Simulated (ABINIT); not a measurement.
**Ir: positron calculation (part 1 of 2)**

Ir (Fm-3m, 1 atom in the cell), computed with Kohn-Sham DFT of a periodic cell, PBEsol, JTH PAW PBE v2.0, no spin polarisation (ABINIT 10.8.3).

The structure derives from an entry of the Crystallography Open Database.

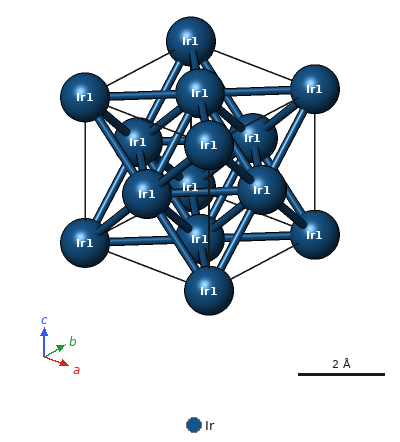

**Figure 1.** The structure as given in the input (ball-and-stick view of the cell 4 times as large as that of the calculation, set on its symmetry axes, seen at an oblique angle; atoms are numbered from 1 in the order of the input). Near neighbours in the crystal (not all of them lie inside the picture): Ir has 12 Ir at 2.71 Å.

**The input**
```
# Datasets
ndtset 2

# Pseudopotentials
pp_dirpath "./"
pseudos "Ir.GGA_PBE-JTH.xml"

# Structure
acell 3*1.0
rprim
     0.0000000000     3.6199593643     3.6199593643
     3.6199593643     0.0000000000     3.6199593643
     3.6199593643     3.6199593643     0.0000000000
ntypat 1
znucl 77
natom 1
typat 1
xred
            0.0            0.0            0.0

# Plane-wave basis
ecut 12.0
pawecutdg 24.0

# Exchange and correlation
ixc -116133

# SCF cycle
nstep 80

# Output
iomode 3
prteig 0
prtebands 0
prtwf 0

# Dataset 1: electrons
kptopt1 1
ngkpt1 8 8 8
nshiftk1 1
shiftk1 0.0 0.0 0.0
nband1 12
occopt1 7
tsmear1 0.1 eV
tolvrs1 1.0e-10
prtden1 1

# Dataset 2: positron in the electrons' density
positron2 1
ixcpositron2 1
getden2 1
kptopt2 0
nkpt2 1
kpt2 0.0 0.0 0.0
nband2 1
occopt2 2
occ2 1.0
posocc2 1.0
toldfe2 1.0e-9
optforces2 0
optstress2 0
prtden2 0
```

Launch command:
```bash
abinit run.abi > log 2>&1
```

**Log**
```
.Version 10.8.3 of ABINIT
 DATASET    1 : space group Fm -3 m (#225); Bravais cF (face-center cubic)
================================================================================
 Values of the parameters that define the memory need for DATASET  1.
     intxc =       0    ionmov =       0      iscf =      17    lmnmax =      18
     lnmax =       6     mgfft =      16  mpssoang =       3    mqgrid =    3001
     natom =       1  nloc_mem =       2    nspden =       1   nspinor =       1
    nsppol =       1      nsym =      48    n1xccc =       1    ntypat =       1
    occopt =       7   xclevel =       2
       mpw =         200          nfft =        4096          nkpt =          29
 PAW method is used; the additional fine FFT grid is defined by:
   mgfftf=        24    nfftf =     13824
================================================================================
================================================================================

 DATASET    2 : space group Fm -3 m (#225); Bravais cF (face-center cubic)
================================================================================
 Values of the parameters that define the memory need for DATASET  2.
     intxc =       0    ionmov =       0      iscf =      17    lmnmax =      18
     lnmax =       6     mgfft =      16  mpssoang =       3    mqgrid =    3001
     natom =       1  nloc_mem =       2    nspden =       1   nspinor =       1
    nsppol =       1      nsym =      48    n1xccc =       1    ntypat =       1
    occopt =       2   xclevel =       2
       mpw =          85          nfft =        4096          nkpt =           1
 PAW method is used; the additional fine FFT grid is defined by:
   mgfftf=        24    nfftf =     13824
================================================================================
================================================================================

--------------------------------------------------------------------------------
------------- Echo of variables that govern the present computation ------------
--------------------------------------------------------------------------------
 -outvars: echo values of preprocessed input variables --------
            acell      1.0000000000E+00  1.0000000000E+00  1.0000000000E+00 Bohr
              amu      1.92220000E+02
             ecut      1.20000000E+01 Hartree
           getden1          0
           getden2          1
              ixc     -116133
           jdtset        1    2
           kptopt1          1
           kptopt2          0
         kptrlatt        8    0    0      0    8    0      0    0    8
          kptrlen1     4.09551650E+01
          kptrlen2     3.00000000E+01
            natom           1
            nband1         12
            nband2          1
           ndtset           2
            ngfft          16      16      16
          ngfftdg          24      24      24
             nkpt1         29
             nkpt2          1
            nstep          80
             nsym          48
           ntypat           1
           occopt1          7
           occopt2          2
        optforces1          2
        optforces2          0
        optstress1          1
        optstress2          0
        pawecutdg      2.40000000E+01 Hartree
         positron1          0
         positron2          1
           prtden1          1
           prtden2          0
        prtebands           0
           prteig           0
            prtwf           0
            rprim      0.0000000000E+00  3.6199593643E+00  3.6199593643E+00
                       3.6199593643E+00  0.0000000000E+00  3.6199593643E+00
                       3.6199593643E+00  3.6199593643E+00  0.0000000000E+00
           shiftk1     0.00000000E+00  0.00000000E+00  0.00000000E+00
           shiftk2     5.00000000E-01  5.00000000E-01  5.00000000E-01
          spgroup         225
           toldfe1     0.00000000E+00 Hartree
           toldfe2     1.00000000E-09 Hartree
           tolvrs1     1.00000000E-10
           tolvrs2     0.00000000E+00
           tsmear1     3.67493222E-03 Hartree
           tsmear2     1.00000000E-02 Hartree
            typat      1
           useylm           1
            znucl       77.00000

================================================================================

 chkinp: Checking input parameters for consistency, jdtset=   1.

 chkinp: Checking input parameters for consistency, jdtset=   2.

================================================================================
== DATASET  1 ==================================================================

--- !DatasetInfo
iteration_state: {dtset: 1, }
dimensions: {natom: 1, nkpt: 29, mband: 12, nsppol: 1, nspinor: 1, nspden: 1, mpw: 200, }
cutoff_energies: {ecut:  12.0, pawecutdg:  24.0, }
electrons: {nelect:   1.50000000E+01, charge:   0.00000000E+00, occopt:   7.00000000E+00, tsmear:   3.67493222E-03, }
meta: {optdriver: 0, ionmov: 0, optcell: 0, iscf: 17, paral_kgb: 0, }
...

 Real(R)+Recip(G) space primitive vectors, cartesian coordinates (Bohr,Bohr^-1):
 R(1)=  0.0000000  3.6199594  3.6199594  G(1)= -0.1381231  0.1381231  0.1381231
 R(2)=  3.6199594  0.0000000  3.6199594  G(2)=  0.1381231 -0.1381231  0.1381231
 R(3)=  3.6199594  3.6199594  0.0000000  G(3)=  0.1381231  0.1381231 -0.1381231
 Unit cell volume ucvol=  9.4872661E+01 bohr^3
 Angles (23,13,12)=  6.00000000E+01  6.00000000E+01  6.00000000E+01 degrees

 Coarse grid specifications (used for wave-functions):

 getcut: wavevector=  0.0000  0.0000  0.0000  ngfft=  16  16  16
         ecut(hartree)=     12.000   => boxcut(ratio)=   2.00422

 Fine grid specifications (used for densities):

 getcut: wavevector=  0.0000  0.0000  0.0000  ngfft=  24  24  24
         ecut(hartree)=     24.000   => boxcut(ratio)=   2.12580

--- Pseudopotential description ------------------------------------------------
- pspini: atom type   1  psp file is ./Ir.GGA_PBE-JTH.xml
 Pseudopotential format is: paw10
 basis_size (lnmax)=  6 (lmn_size= 18), orbitals=   0   0   1   1   2   2
 Spheres core radius: rc_sph= 2.51065676
 Shapefunction is SIN type: shapef(r)=[sin(pi*r/rshp)/(pi*r/rshp)]**2
 Radius for shape functions =  2.20407242
 Compensation charge density is not taken into account in XC energy/potential

   5.25859805E+02                                ecore*ucvol(ha*bohr**3)
--------------------------------------------------------------------------------

================================================================================

--- !BeginCycle
iteration_state: {dtset: 1, }
solver: {iscf: 17, nstep: 80, nline: 4, wfoptalg: 10, }
tolerances: {tolvrs: 1.00E-10, }
...

     iter   Etot(hartree)      deltaE(h)  residm     nres2
 ETOT  1  -76.367914467997    -7.637E+01 1.655E+01 2.093E+00
 ETOT  2  -77.121611768960    -7.537E-01 2.373E-01 1.154E+00
 ETOT  3  -77.114466906048     7.145E-03 2.376E-02 2.074E-02
 ETOT  4  -77.115051931761    -5.850E-04 9.105E-03 9.899E-03
 ETOT  5  -77.115092968359    -4.104E-05 3.471E-04 1.415E-04
 ETOT  6  -77.115096280559    -3.312E-06 2.192E-04 1.212E-04
 ETOT  7  -77.115095688507     5.921E-07 5.110E-05 1.039E-05
 ETOT  8  -77.115095630668     5.784E-08 7.771E-05 6.356E-08
 ETOT  9  -77.115095633086    -2.417E-09 1.687E-05 5.818E-08
 ETOT 10  -77.115095632917     1.688E-10 2.714E-05 9.330E-10
 ETOT 11  -77.115095632942    -2.504E-11 5.734E-06 8.095E-11

 At SCF step   11       nres2   =  8.09E-11 < tolvrs=  1.00E-10 =>converged.

 Cartesian components of stress tensor (hartree/bohr^3)
  sigma(1 1)= -2.63242478E-05  sigma(3 2)=  0.00000000E+00
  sigma(2 2)= -2.63242478E-05  sigma(3 1)=  0.00000000E+00
  sigma(3 3)= -2.63242478E-05  sigma(2 1)=  0.00000000E+00

--- !ResultsGS
iteration_state: {dtset: 1, }
comment   : Summary of ground state results
lattice_vectors:
- [  0.0000000,   3.6199594,   3.6199594, ]
- [  3.6199594,   0.0000000,   3.6199594, ]
- [  3.6199594,   3.6199594,   0.0000000, ]
lattice_lengths: [   5.11940,    5.11940,    5.11940, ]
lattice_angles: [ 60.000,  60.000,  60.000, ] # degrees, (23, 13, 12)
lattice_volume:   9.4872661E+01
convergence: {deltae: -2.504E-11, res2:  8.095E-11, residm:  5.734E-06, diffor: null, }
etotal    :  -7.71150956E+01
entropy   :   0.00000000E+00
fermie    :   5.62239676E-01
cartesian_stress_tensor: # hartree/bohr^3
- [ -2.63242478E-05,   0.00000000E+00,   0.00000000E+00, ]
- [  0.00000000E+00,  -2.63242478E-05,   0.00000000E+00, ]
- [  0.00000000E+00,   0.00000000E+00,  -2.63242478E-05, ]
pressure_GPa:   7.7449E-01
xred      :
- [  0.0000E+00,   0.0000E+00,   0.0000E+00, Ir]
cartesian_forces: # hartree/bohr
- [ -0.00000000E+00,  -0.00000000E+00,  -0.00000000E+00, ]
force_length_stats: {min:   0.00000000E+00, max:   0.00000000E+00, mean:   0.00000000E+00, }
...

 Integrated electronic density in atomic spheres:
 ------------------------------------------------
 Atom  Sphere_radius  Integrated_density
    1        2.51066         13.65335488

================================================================================

 ----iterations are completed or convergence reached----

 Mean square residual over all n,k,spin=   32.964E-09; max=  57.339E-07
 reduced coordinates (array xred) for    1 atoms
       0.000000000000      0.000000000000      0.000000000000
 rms dE/dt=  0.0000E+00; max dE/dt=  0.0000E+00; dE/dt below (all hartree)
    1       0.000000000000      0.000000000000      0.000000000000

 cartesian coordinates (angstrom) at end:
    1      0.00000000000000     0.00000000000000     0.00000000000000

 cartesian forces (hartree/bohr) at end:
    1     -0.00000000000000    -0.00000000000000    -0.00000000000000
 frms,max,avg= 0.0000000E+00 0.0000000E+00   0.000E+00  0.000E+00  0.000E+00 h/b

 cartesian forces (eV/Angstrom) at end:
    1     -0.00000000000000    -0.00000000000000    -0.00000000000000
 frms,max,avg= 0.0000000E+00 0.0000000E+00   0.000E+00  0.000E+00  0.000E+00 e/A
 length scales=  1.000000000000  1.000000000000  1.000000000000 bohr
              =  0.529177210544  0.529177210544  0.529177210544 angstroms
 Fermi (or HOMO) energy (hartree) =   0.56224   Average Vxc (hartree)=  -0.49075
 Eigenvalues (hartree) for nkpt=  29  k points:
 kpt#   1, nband= 12, wtk=  0.00195, kpt=  0.0000  0.0000  0.0000 (reduced coord)
  -1.25428   -1.25428   -1.25428    0.14466    0.41529    0.41529    0.41529    0.51725
   0.51725    0.76439    1.06272    1.26892
      occupation numbers for kpt#   1
   2.00000    2.00000    2.00000    2.00000    2.00000    2.00000    2.00000    2.00000
   2.00000    0.00000    0.00000    0.00000
 prteigrs : prtvol=0 or 1, do not print more k-points.
```
